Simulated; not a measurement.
# Rb2AgBiBr6: normal modes

The task, for Rb2AgBiBr6: relax the cell and get the zone-centre phonons.

Program: an electronic-structure code. Level of theory: DFT PBEsol, scalar-relativistic, plane waves, PAW. These are calculated values, not measurements.

**1. The system as given**

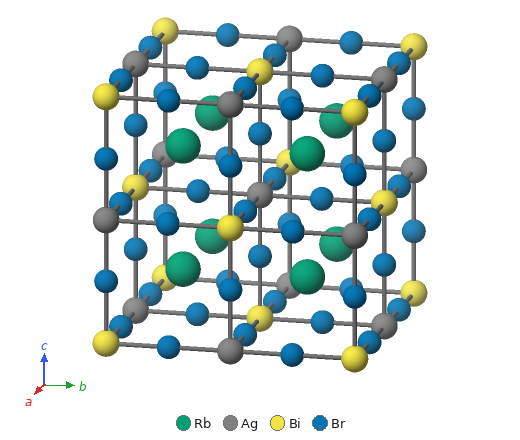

Start, viewed slightly off an axis; rubidium teal, silver grey, bismuth yellow, bromine blue. Atoms on the faces are drawn again on the opposite ones. The cell drawn here is the conventional one.

As a file:

```
CELL_PARAMETERS angstrom
0.00000 5.70803 5.70803
5.70803 0.00000 5.70803
5.70803 5.70803 0.00000
ATOMIC_POSITIONS crystal
Rb 0.75000 0.75000 0.75000
Rb 0.25000 0.25000 0.25000
Ag 0.50000 0.50000 0.50000
Bi 0.00000 0.00000 0.00000
Br 0.74843 0.25157 0.25157
Br 0.25157 0.25157 0.74843
Br 0.25157 0.74843 0.74843
Br 0.25157 0.74843 0.25157
Br 0.74843 0.25157 0.74843
Br 0.74843 0.74843 0.25157
```

The structure comes from the Materials Project (structure only).

**2. Quick check of gap, pressure and forces**

input.yaml

```yaml
crystal:
  lattice:
    - [0.0, 5.708025, 5.708025]
    - [5.708025, 0.0, 5.708025]
    - [5.708025, 5.708025, 0.0]
  atoms:
    - { symbol: Rb, position: [0.75, 0.75, 0.75] }
    - { symbol: Rb, position: [0.25, 0.25, 0.25] }
    - { symbol: Ag, position: [0.5, 0.5, 0.5] }
    - { symbol: Bi, position: [0.0, 0.0, 0.0] }
    - { symbol: Br, position: [0.748433, 0.251567, 0.251567] }
    - { symbol: Br, position: [0.251567, 0.251567, 0.748433] }
    - { symbol: Br, position: [0.251567, 0.748433, 0.748433] }
    - { symbol: Br, position: [0.251567, 0.748433, 0.251567] }
    - { symbol: Br, position: [0.748433, 0.251567, 0.748433] }
    - { symbol: Br, position: [0.748433, 0.748433, 0.251567] }
basis:
  ecutwfc: 420
kpoints:
  mp_grid: { grid: [4, 4, 4] }
hamiltonian:
  xc: pbesol
scf:
  occupations: { method: gaussian, width: 0.1 }
output:
  forces: true
  stress: true
  eigenvalues: true
```

Run with:

```
$ dft run input.yaml --threads 2 --pin off --max-ram 5120MiB --backend cpu --events-out ev --progress --plain --runs-dir out
```

Output:

```text
[... 41 lines left out ...]
SCF 1 converged in 7 iterations: F = -42627.579251 eV  dr2 = 3.39e-8
SCF converged after 7 iterations
Free energy (F): -42627.579251 eV
Harris-Foulkes:  -42627.579251 eV  (|F-HF|=1.24e-8)
Internal energy: -42627.579251 eV  (E = F + TS)
E sigma→0 (E₀):  -42627.579251 eV
Fermi energy:    3.772663 eV
--- Per-component energies (eV) ---
  E_band       = -954.569643
  E_kinetic    = 2009.196879
  E_local      = -9146.078500  (includes V_loc(G=0)·N_el)
  E_nonlocal   = 1422.340578
  E_hartree    = 3439.049625
  E_xc         = -2158.042840
  E_vxc        = -1268.983889  (∫ρ·V_xc dr)
  E_paw        = -32702.329050  (= ΣΔE_a)
  E_vpaw       = -849.148085  (= ΣTr[D̂ρ^β])
  E_aug_tail   = -0.000157  (compensation charges beyond the density's cutoff)
  E_ewald      = -5492.929240
  E_core_change = 1.213455  (= ΣΔE_core)
  E_smearing   = -0.000000  (= −TS)
  E_closure    = 0.000000  (closes the sum)
  Σ components = -42627.579251   (vs F -42627.579251, Δ=0.00e0)
--- Forces (eV/Å), atoms counted from 1 ---
  atom   1  Rb     0.00000000    -0.00000000    -0.00000000
  atom   2  Rb     0.00000000    -0.00000000    -0.00000000
  atom   3  Ag     0.00000000    -0.00000000     0.00000000
  atom   4  Bi    -0.00000000     0.00000000     0.00000000
  atom   5  Br     0.04856685    -0.00000000     0.00000000
  atom   6  Br     0.00000000     0.00000000     0.04856685
  atom   7  Br    -0.04856685     0.00000000     0.00000000
  atom   8  Br     0.00000000     0.04856685    -0.00000000
  atom   9  Br    -0.00000000    -0.04856685     0.00000000
  atom  10  Br    -0.00000000    -0.00000000    -0.04856685
  max |Σ_I F_I| component: 6.94e-18 eV/Å
--- Stress (GPa, compression-positive) ---
       -1.510144       0.000000       0.000000
        0.000000      -1.510144       0.000000
       -0.000000       0.000000      -1.510144
  P = ⅓ Tr σ = -1.5101 GPa (-15.101 kbar)
--- Band table (eV; the first three rows and the last of 8) ---
  k-point 0: bands = ["-86.9111", "-50.4567", "-50.4567", "-50.4567", "-23.0409", "-23.0403", "-19.7921", "-19.7921", "-19.7605", "-19.7605", "-19.7605", "-11.3575", "-10.7815", "-10.7815", "-10.7815", "-10.6032", "-10.6032", "-7.1430", "-7.1166", "-7.1166", "-7.1166", "-7.1036", "-7.1036", "-7.1036", "-0.8540", "-0.8540", "-0.8540", "-0.3961", "-0.3961", "0.0197", "0.0197", "0.0197", "0.2661", "1.1911", "1.1911", "1.1911", "1.5814", "1.5814", "1.5814", "1.6825", "1.6825", "1.6825", "2.1453", "2.1453", "2.1453", "2.5884", "2.5884", "5.4107", "5.4107", "5.4107", "6.3336", "7.7241", "7.9992", "8.2874", "8.2874"]
  k-point 1: bands = ["-86.9111", "-50.4567", "-50.4567", "-50.4567", "-23.0408", "-23.0404", "-19.7921", "-19.7921", "-19.7605", "-19.7605", "-19.7605", "-11.3127", "-10.8485", "-10.7653", "-10.7653", "-10.6218", "-10.6218", "-7.1189", "-7.1128", "-7.1128", "-7.1047", "-7.1035", "-7.1035", "-7.0759", "-1.2102", "-0.9935", "-0.9935", "-0.0221", "-0.0221", "0.0528", "0.0830", "0.0830", "0.6152", "1.1073", "1.1073", "1.1493", "1.5482", "1.5482", "1.6559", "1.7084", "1.7084", "1.7246", "1.8526", "1.8526", "2.0538", "2.2384", "2.2384", "4.8772", "6.0520", "6.0520", "6.8586", "8.0065", "8.3696", "8.5865", "8.5865"]
  k-point 2: bands = ["-86.9111", "-50.4567", "-50.4567", "-50.4567", "-23.0406", "-23.0406", "-19.7921", "-19.7921", "-19.7605", "-19.7605", "-19.7605", "-11.2513", "-10.9317", "-10.7433", "-10.7433", "-10.6462", "-10.6462", "-7.1116", "-7.1061", "-7.1061", "-7.1060", "-7.1060", "-7.0959", "-7.0280", "-1.4525", "-1.0716", "-1.0716", "0.1062", "0.1395", "0.1395", "0.5707", "0.5707", "0.6150", "1.0084", "1.0084", "1.0756", "1.0756", "1.3086", "1.5541", "1.5541", "1.8353", "1.8416", "1.8416", "1.8453", "1.8576", "2.0601", "2.0601", "4.3807", "6.6870", "6.6870", "7.7407", "7.8701", "9.0364", "9.0364", "9.1073"]
  k-point 7: bands = ["-86.9111", "-50.4567", "-50.4567", "-50.4567", "-23.0406", "-23.0406", "-19.7921", "-19.7921", "-19.7605", "-19.7605", "-19.7605", "-11.2308", "-10.8701", "-10.7882", "-10.7882", "-10.6703", "-10.6300", "-7.1172", "-7.1024", "-7.1024", "-7.0995", "-7.0988", "-7.0988", "-7.0133", "-1.2217", "-0.6754", "-0.6754", "-0.4343", "-0.2304", "0.0962", "0.0962", "0.2099", "0.7659", "0.9283", "0.9283", "1.0717", "1.2550", "1.2550", "1.2980", "1.6361", "1.6361", "1.6545", "1.7833", "1.9057", "1.9057", "2.0307", "3.0756", "5.6920", "6.0399", "6.0399", "8.2643", "8.4809", "8.4809", "8.7960", "9.0078"]
```

Wall time 7.5 s (2 threads of Arm Neoverse V1, shared host); peak memory 0.7 GiB.

Read-out: pressure -1.5 GPa, largest force 0.05 eV/Å, gap on this mesh 1.21 eV.

[end of part 1 of 3]
